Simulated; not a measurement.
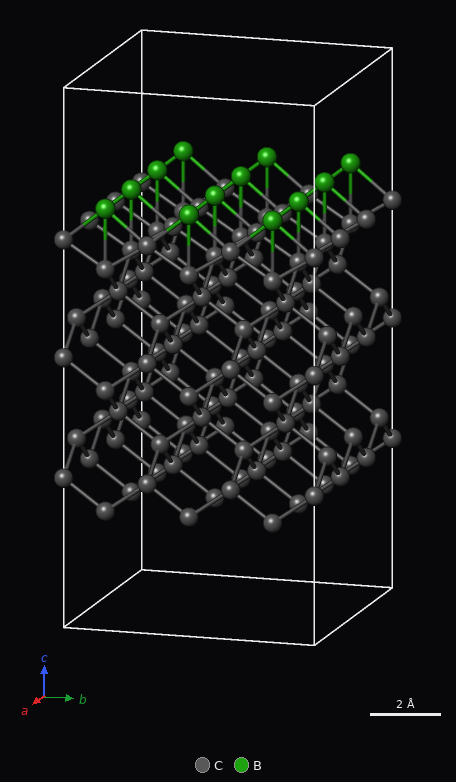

**Figure 1.** The input geometry (ball-and-stick view of the 3 × 3 repeat of the cell, with the vacuum cut short, seen slightly off an axis). An atom can appear more than once, as a periodic image. Near neighbours in the periodic cell (some may lie outside the picture): C has 2 C at 1.54 Å; C has 4 C at 1.53 to 1.56 Å; C has 1 B at 1.78 Å and 4 C at 1.48 to 1.56 Å; C has 2 B at 1.61 Å and 2 C at 1.48 Å; B has 3 C at 1.61 to 1.78 Å.

## BC$_{10}$: geometry relaxation (part 1 of 3)

- system: BC$_{10}$ (slab, 11 atoms in the cell)
- method: DFT PBEsol, scalar-relativistic, plane waves, PAW, spin-polarised

The structure derives from an entry of the Crystallography Open Database. The input holds or restrains some coordinates. Forces given for the steps count only the free coordinates. It belongs to a series of runs on one base structure; here: B over the place (0/4, 2/4) of the surface cell, its height relaxed.

### Input
```yaml
crystal:
  lattice:
    - [2.5129226041, 0.0, 0.0]
    - [0.0, 2.5129226041, 0.0]
    - [0.0, 0.0, 26.9960707628]
  atoms:
    - { symbol: C, position: [0.0, 0.5, 0.3148606356] }
    - { symbol: C, position: [0.0, 0.0, 0.347771066] }
    - { symbol: C, position: [0.5, 0.0, 0.3806814963] }
    - { symbol: C, position: [0.5, 0.5, 0.4135919267] }
    - { symbol: C, position: [0.0, 0.5, 0.4465023571] }
    - { symbol: C, position: [0.0, 0.0, 0.4793568512] }
    - { symbol: C, position: [0.5, 0.0, 0.512420033] }
    - { symbol: C, position: [0.5, 0.5, 0.5448955816] }
    - { symbol: C, position: [0.0, 0.5, 0.579092942] }
    - { symbol: C, position: [0.0, 0.0, 0.60810642] }
    - { symbol: B, position: [0.0, 0.5, 0.6451488477], spin: 1.0 }
basis:
  ecutwfc: 420
kpoints:
  mp_grid: { grid: [11, 11, 1] }
hamiltonian:
  xc: pbesol
scf:
  occupations: { method: gaussian, width: 0.05 }
output:
  forces: true
  eigenvalues: true
  populations: true
  write_density: true
  write_potential: true
  elf: true
  volumetric_format: npy
magnetization:
  spin_polarized: true
relax:
  adjacent_minimum: "off"
  f_tol: 0.02
  max_steps: 25
  constraints: [{ sites: [0, 1, 2, 3, 4, 5, 6, 7, 8, 9] }, { site: 10, fix: xy }]
efield:
  axis: 3
  dipole_correction: true
  ramp_width: 0.04
```

Run on 2 threads of Arm Neoverse V2, 24 GiB of memory available, shared host.

Launched with:
```bash
dft run input.yaml --threads 2 --pin off --max-ram 5120MiB --backend cpu --events-out ev --progress --plain --runs-dir out
```

### The program's output
```
Engine: dft, aarch64-unknown-linux-gnu
Pseudopotentials: kind: paw
Pseudopotential: C, paw, valence charge 4, recommended cutoff 420 eV (normal), C.paw
Pseudopotential: B, paw, valence charge 3, recommended cutoff 420 eV (normal), B.paw
Functional definition: PBEsol
  exchange = pbesol_x
  correlation = pbesol_c
Crystal: 11 atoms, lattice volume = 170.474 Å³
Basis set: ecut = 420 eV, 3323 PW (Γ), exchange–correlation on 36×36×384 points (8 copies of the dense FFT grid, shifted against one another)
Bands: 33, of which v1, the nominal top of the filled ones, is band 22 counted from 1 (21 counted from 0)
Symmetry: 4 space group operations
k-points: 36 of 121
Non-local potential: C, projectors of the file, l = 0: 2, l = 1: 2, l = 2: 1
Non-local potential: B, projectors of the file, l = 0: 2, l = 1: 2, l = 2: 1
PAW form: soft (Blöchl's): semilocal exchange-correlation on the pseudo side does not see the compensation charge
PAW frozen core: C, regenerated for the run's functional, and the local potential with it (the file was generated under x = pbe(κ = 0.804, μ = 0.2195149727645171), c = pbe(β = 0.06672455060314922))
PAW frozen core: B, regenerated for the run's functional, and the local potential with it (the file was generated under x = pbe(κ = 0.804, μ = 0.2195149727645171), c = pbe(β = 0.06672455060314922))
PAW one-centre angular grid: C, 110 points (default); XC on 64 Gauss nodes
PAW one-centre angular grid: B, 110 points (default); XC on 64 Gauss nodes
Initial density: superposition of atomic densities (neutral atoms: chi_scale 0, normalization atom)
Starting moments: Σ|m| = 1 μB on 1 of 11 sites
Initial wavefunctions: pseudopotential atomic-orbital guess
Functional: x = pbesol(κ = 0.804, μ = 0.12345679012345678), c = pbesol(β = 0.046)
SCF iter   1: F=—  HF=-2613.165526 eV  |F-HF|=—  |Δ(HF+E_count)|=         —  Δρ=4.16e-2 (↑4.16e-2 ↓4.06e-2)  dr2=2.31e1  dr2_m=7.71e-2  M=0.412 μB ∫|m|=0.417 μB  β_m=0.30  ethr=3.10e-3  p=0.000 e·Å  D=8.77e-8 V/Å  ΔV_dip=-0.00 eV  dr2_dipole=9.09e0  V_vac-E_F(+/−)=7.87/7.87 eV  ⟨swp⟩=8.7  Hψ=14569  notcnv=0  defer=110
efield: sawtooth ramp at fractional position 0.9600 (placed from the atoms, in the widest stretch of the axis that holds none; the zero of the levels goes with the place), width 0.0400; the density the first Hamiltonian is built on has a dipole p = 0.000 e·Å; the dipole correction subtracts the counter field D = 8.77e-8 V/Å, which shifts the + side's vacuum level by -0.00 eV against the − side's; the planar-averaged density in the ramp window peaks in size at 3.5e-7 e/Å³
preconditioner: auto → LDOS  [metal: Δε(μ)=0.032 eV  Ē_g=15.671 eV  σ=0.050 eV  W_gap=0.35  n_scr=18 (ndim 8)  ℏωp=18.6 eV  f_vac=0.546  D(μ)=1.77/eV (n_scr^D=10)]
spin=Collinear: LDOS preconditioning applied to the charge; magnetization (m = ρ↑ − ρ↓) channel mixes plain (no charge-response kernel on spin).
SCF iter   2: F=—  HF=-2611.419814 eV  |F-HF|=—  |Δ(HF+E_count)|=    1.75e0  Δρ=2.67e-2 (↑2.67e-2 ↓2.57e-2)  dr2=5.79e0  dr2_m=5.07e-2  M=0.375 μB ∫|m|=0.384 μB  β_m=0.30  ethr=3.10e-3  p=0.018 e·Å  D=1.94e-2 V/Å  ΔV_dip=-0.52 eV  dr2_dipole=1.48e0  V_vac-E_F(+/−)=7.32/7.85 eV  ⟨swp⟩=2.7  Hψ=4723  notcnv=0  defer=429  κ⁻¹=1.0e0(r=1)
SCF iter   3: F=—  HF=-2610.587466 eV  |F-HF|=—  |Δ(HF+E_count)|=   8.32e-1  Δρ=1.23e-2 (↑1.23e-2 ↓1.09e-2)  dr2=1.10e0  dr2_m=3.42e-2  M=0.329 μB ∫|m|=0.340 μB  β_m=0.30  ethr=3.10e-3  p=0.032 e·Å  D=3.45e-2 V/Å  ΔV_dip=-0.93 eV  dr2_dipole=2.23e-1  V_vac-E_F(+/−)=6.85/7.78 eV  ⟨swp⟩=2.8  Hψ=3939  notcnv=0  defer=429  κ⁻¹=2.8e-2(r=2)
SCF iter   4: F=—  HF=-2610.476126 eV  |F-HF|=—  |Δ(HF+E_count)|=   1.11e-1  Δρ=5.47e-3 (↑5.47e-3 ↓5.07e-3)  dr2=7.78e-2  dr2_m=3.07e-2  M=0.169 μB ∫|m|=0.196 μB  β_m=0.30  ethr=2.56e-3  p=0.051 e·Å  D=5.43e-2 V/Å  ΔV_dip=-1.47 eV  dr2_dipole=1.41e-3  V_vac-E_F(+/−)=6.20/7.66 eV  ⟨swp⟩=3.2  Hψ=4827  notcnv=0  defer=443  κ⁻¹=5.7e-3(r=3)
SCF iter   5: F=—  HF=-2610.496150 eV  |F-HF|=—  |Δ(HF+E_count)|=   2.00e-2  Δρ=3.88e-3 (↑3.67e-3 ↓3.88e-3)  dr2=2.74e-2  dr2_m=1.90e-2  M=0.126 μB ∫|m|=0.157 μB  β_m=0.30  ethr=1.81e-4  p=0.056 e·Å  D=5.99e-2 V/Å  ΔV_dip=-1.62 eV  dr2_dipole=8.46e-3  V_vac-E_F(+/−)=6.01/7.63 eV  ⟨swp⟩=3.3  Hψ=3750  notcnv=0  defer=449  κ⁻¹=8.9e-5(r=4)
SCF iter   6: F=—  HF=-2610.512701 eV  |F-HF|=—  |Δ(HF+E_count)|=   1.66e-2  Δρ=2.80e-3 (↑2.41e-3 ↓2.80e-3)  dr2=1.85e-2  dr2_m=1.03e-2  M=0.124 μB ∫|m|=0.147 μB  β_m=0.30  ethr=6.36e-5  p=0.057 e·Å  D=6.02e-2 V/Å  ΔV_dip=-1.63 eV  dr2_dipole=8.22e-3  V_vac-E_F(+/−)=5.98/7.61 eV  ⟨swp⟩=2.5  Hψ=3258  notcnv=0  defer=446  κ⁻¹=2.4e-5(r=5)
SCF iter   7: F=—  HF=-2610.520131 eV  |F-HF|=—  |Δ(HF+E_count)|=   7.43e-3  Δρ=2.09e-3 (↑1.78e-3 ↓2.09e-3)  dr2=1.63e-2  dr2_m=5.63e-3  M=0.122 μB ∫|m|=0.139 μB  β_m=0.30  ethr=4.30e-5  p=0.056 e·Å  D=5.98e-2 V/Å  ΔV_dip=-1.61 eV  dr2_dipole=7.82e-3  V_vac-E_F(+/−)=6.00/7.62 eV  ⟨swp⟩=1.1  Hψ=1991  notcnv=0  defer=446  κ⁻¹=9.9e-6(r=6)
SCF iter   8: F=—  HF=-2610.523767 eV  |F-HF|=—  |Δ(HF+E_count)|=   3.64e-3  Δρ=1.51e-3 (↑1.44e-3 ↓1.51e-3)  dr2=3.78e-3  dr2_m=3.31e-3  M=0.114 μB ∫|m|=0.128 μB  β_m=0.58  ethr=3.78e-5  p=0.055 e·Å  D=5.86e-2 V/Å  ΔV_dip=-1.58 eV  dr2_dipole=1.62e-3  V_vac-E_F(+/−)=6.01/7.59 eV  ⟨swp⟩=1.5  Hψ=2311  notcnv=0  defer=446
Mixer restart at iter 8: flushing history
spin-set hold released at iteration 8 (site moments contracting): the magnetisation degrees of freedom join the quasi-Newton model from the next iteration; the mixer history was flushed
SCF iter   9: F=—  HF=-2610.528207 eV  |F-HF|=—  |Δ(HF+E_count)|=   4.44e-3  Δρ=9.06e-4 (↑8.87e-4 ↓9.06e-4)  dr2=3.13e-4  dr2_m=1.22e-3  M=0.094 μB ∫|m|=0.105 μB  β_m=0.53  ethr=8.79e-6  p=0.055 e·Å  D=5.83e-2 V/Å  ΔV_dip=-1.57 eV  dr2_dipole=5.50e-5  V_vac-E_F(+/−)=6.00/7.58 eV  ⟨swp⟩=2.2  Hψ=3330  notcnv=0  defer=447
density mixer auto → msr1: a metal under ldos (density of states about μ 0.66 of a free-electron gas's, 18 screened modes)
SCF iter  10: F=—  HF=-2610.531100 eV  |F-HF|=—  |Δ(HF+E_count)|=   2.89e-3  Δρ=5.09e-4 (↑5.09e-4 ↓5.00e-4)  dr2=8.52e-5  dr2_m=3.85e-4  M=0.055 μB ∫|m|=0.063 μB  β_m=0.76  ethr=7.27e-7  p=0.055 e·Å  D=5.85e-2 V/Å  ΔV_dip=-1.58 eV  dr2_dipole=1.58e-5  V_vac-E_F(+/−)=5.99/7.57 eV  ⟨swp⟩=3.2  Hψ=4412  notcnv=0  defer=447
SCF iter  11: F=—  HF=-2610.532611 eV  |F-HF|=—  |Δ(HF+E_count)|=   1.51e-3  Δρ=2.77e-4 (↑1.45e-4 ↓2.77e-4)  dr2=1.62e-3  dr2_m=4.88e-5  M=0.021 μB ∫|m|=0.024 μB  β_m=0.87  ethr=1.98e-7  p=0.056 e·Å  D=5.95e-2 V/Å  ΔV_dip=-1.61 eV  dr2_dipole=8.74e-4  V_vac-E_F(+/−)=5.98/7.59 eV  ⟨swp⟩=3.9  Hψ=4895  notcnv=0  defer=447  recentre
SCF iter  12: F=—  HF=-2610.532563 eV  |F-HF|=—  |Δ(HF+E_count)|=   4.82e-5  Δρ=2.24e-4 (↑1.70e-4 ↓2.24e-4)  dr2=6.42e-4  dr2_m=5.21e-5  M=0.025 μB ∫|m|=0.028 μB  β_m=0.94  ethr=1.98e-7  p=0.056 e·Å  D=5.91e-2 V/Å  ΔV_dip=-1.60 eV  dr2_dipole=2.79e-4  V_vac-E_F(+/−)=5.98/7.58 eV  ⟨swp⟩=2.6  Hψ=4058  notcnv=0  defer=447
SCF iter  13: F=—  HF=-2610.532625 eV  |F-HF|=—  |Δ(HF+E_count)|=   6.19e-5  Δρ=1.80e-4 (↑1.54e-4 ↓1.80e-4)  dr2=2.11e-4  dr2_m=3.48e-5  M=0.024 μB ∫|m|=0.026 μB  β_m=0.78  ethr=1.98e-7  p=0.056 e·Å  D=5.90e-2 V/Å  ΔV_dip=-1.59 eV  dr2_dipole=5.19e-5  V_vac-E_F(+/−)=5.98/7.58 eV  ⟨swp⟩=3.0  Hψ=4271  notcnv=0  defer=447
SCF iter  14: F=—  HF=-2610.532675 eV  |F-HF|=—  |Δ(HF+E_count)|=   4.99e-5  Δρ=1.08e-4 (↑1.08e-4 ↓1.06e-4)  dr2=4.72e-5  dr2_m=1.59e-5  M=0.020 μB ∫|m|=0.022 μB  β_m=0.66  ethr=1.98e-7  p=0.055 e·Å  D=5.89e-2 V/Å  ΔV_dip=-1.59 eV  dr2_dipole=2.26e-5  V_vac-E_F(+/−)=5.98/7.57 eV  ⟨swp⟩=2.5  Hψ=3635  notcnv=0  defer=447
SCF iter  15: F=—  HF=-2610.532716 eV  |F-HF|=—  |Δ(HF+E_count)|=   4.10e-5  Δρ=7.77e-5 (↑7.77e-5 ↓6.85e-5)  dr2=4.32e-5  dr2_m=7.74e-6  M=0.015 μB ∫|m|=0.016 μB  β_m=0.83  ethr=1.10e-7  p=0.056 e·Å  D=5.89e-2 V/Å  ΔV_dip=-1.59 eV  dr2_dipole=2.46e-5  V_vac-E_F(+/−)=5.98/7.57 eV  ⟨swp⟩=2.8  Hψ=3036  notcnv=0  defer=444
SCF iter  16: F=—  HF=-2610.532744 eV  |F-HF|=—  |Δ(HF+E_count)|=   2.85e-5  Δρ=5.08e-5 (↑5.08e-5 ↓3.80e-5)  dr2=2.16e-5  dr2_m=2.78e-6  M=0.009 μB ∫|m|=0.010 μB  β_m=0.92  ethr=1.00e-7  p=0.056 e·Å  D=5.90e-2 V/Å  ΔV_dip=-1.59 eV  dr2_dipole=1.12e-5  V_vac-E_F(+/−)=5.98/7.57 eV  ⟨swp⟩=2.2  Hψ=2415  notcnv=0  defer=444
SCF iter  17: F=—  HF=-2610.532759 eV  |F-HF|=—  |Δ(HF+E_count)|=   1.51e-5  Δρ=1.81e-5 (↑1.81e-5 ↓1.37e-5)  dr2=3.70e-6  dr2_m=1.88e-7  M=0.002 μB ∫|m|=0.003 μB  β_m=0.82  ethr=2.33e-8  p=0.056 e·Å  D=5.90e-2 V/Å  ΔV_dip=-1.59 eV  dr2_dipole=1.01e-6  V_vac-E_F(+/−)=5.98/7.57 eV  ⟨swp⟩=25.4  Hψ=31146  notcnv=0
SCF iter  18: F=—  HF=-2610.532760 eV  |F-HF|=—  |Δ(HF+E_count)|=   5.88e-7  Δρ=7.24e-6 (↑6.18e-6 ↓7.24e-6)  dr2=1.14e-6  dr2_m=1.39e-8  M=-0.001 μB ∫|m|=0.001 μB  β_m=0.68  ethr=8.61e-9  p=0.056 e·Å  D=5.90e-2 V/Å  ΔV_dip=-1.59 eV  dr2_dipole=2.22e-7  V_vac-E_F(+/−)=5.98/7.58 eV  ⟨swp⟩=16.6  Hψ=22838  notcnv=0
SCF iter  19: F=—  HF=-2610.532760 eV  |F-HF|=—  |Δ(HF+E_count)|=   2.61e-8  Δρ=2.88e-6 (↑2.21e-6 ↓2.88e-6)  dr2=9.25e-8  dr2_m=4.54e-9  M=-0.000 μB ∫|m|=0.000 μB  β_m=0.64  ethr=2.65e-9  p=0.056 e·Å  D=5.90e-2 V/Å  ΔV_dip=-1.59 eV  dr2_dipole=3.93e-8  V_vac-E_F(+/−)=5.98/7.58 eV  ⟨swp⟩=14.4  Hψ=19380  notcnv=0
SCF iter  20: F=-2610.532760 eV  HF=-2610.532760 eV  |F-HF|=2.64e-8  |Δ(HF+E_count)|=   2.29e-8  Δρ=1.48e-6 (↑1.19e-6 ↓1.48e-6)  dr2=2.48e-8  dr2_m=1.68e-9  M=-0.000 μB ∫|m|=0.000 μB  ethr=2.15e-10  p=0.056 e·Å  D=5.90e-2 V/Å  ΔV_dip=-1.59 eV  dr2_dipole=1.45e-8  V_vac-E_F(+/−)=5.98/7.58 eV  ⟨swp⟩=12.4  Hψ=16985  notcnv=0
WARN: the starting moments were not kept: the SCF closed with an absolute magnetisation of 1.8e-4 μB, where they sum to 1 μB in size (1 site). That is at most 0.1 of that sum. Measured as dr2_m measures the in/out step, that magnetisation stands 1.5e-8 eV from none, at or under the dr2_threshold of 1.0e-5 eV: it is no larger than a step whose dr2_m would equal this threshold. The system may hold no moment; this SCF shows only that its start led to no more than that. To try another start: raise the starting moments (crystal.atoms[].spin, magnetization.per_species, magnetization.initial_magnetization, or on a non-collinear deck that types none of these the spinor_matrix: blocks that start its atoms; where the total moment is fixed, keep their sum and leave initial_magnetization as it is; typed ones take the place of any that the run laid by itself, positive ones on a crystal's lanthanoids without a Hubbard term where scf.initial_density.shell_occupations: [] is typed) or, if the notice of its spin-set hold's release reads "site moments contracting" or "site moments show no strong build", lengthen the hold (scf.mixing.spin_hold: { on: { confirm: 4 } }). Each may lead to a state that holds a moment. A second SCF, from the converged charge density, with the starting moments and any scf.initial_density.shell_occupations laid on it anew, would have followed, and was not run: the deck does not ask for one (magnetization.retry_lost_moments is false, the default). To let it run, set magnetization.retry_lost_moments: true and run the deck again, where that key's refused combinations let it; where memory then withholds it, that run's warning says so.
SCF 1 converged in 20 iterations: F = -2610.532760 eV  dr2 = 2.48e-8
  greatest PAW one-centre occupation: 0.656 electrons in one spin orbital (limit 2), on the C atom at site 0 (counted from 0), in its partial waves of l = 0
relax step   1: F+E_penalty+E_count = -2610.53275971 eV  Δ(F+E_penalty+E_count) = +0.000e0 eV  max|allowed force component| = 1.332e0 eV/Å  Δτ_max = 0.0000 Å  (20 SCF iters, dr2 threshold 1.00e-5 eV, accepted)
Initial density: handed on by an earlier stage of this run
Starting moments: Σ|m| = 1 μB on 1 of 11 sites; this step starts from the density that it was given
Initial wavefunctions: those handed on with the density
iter 1 solved again at ethr=1.17e-5 eV; its pass at ethr=3.10e-3 eV (dr2=5.05e-3 eV) is discarded
```

The PBEsol relaxation behind this (11 atoms in its input) took 6.5 min of wall time on 2 threads of Arm Neoverse V2. The machine was shared, so the time is rough. The program was a development build.
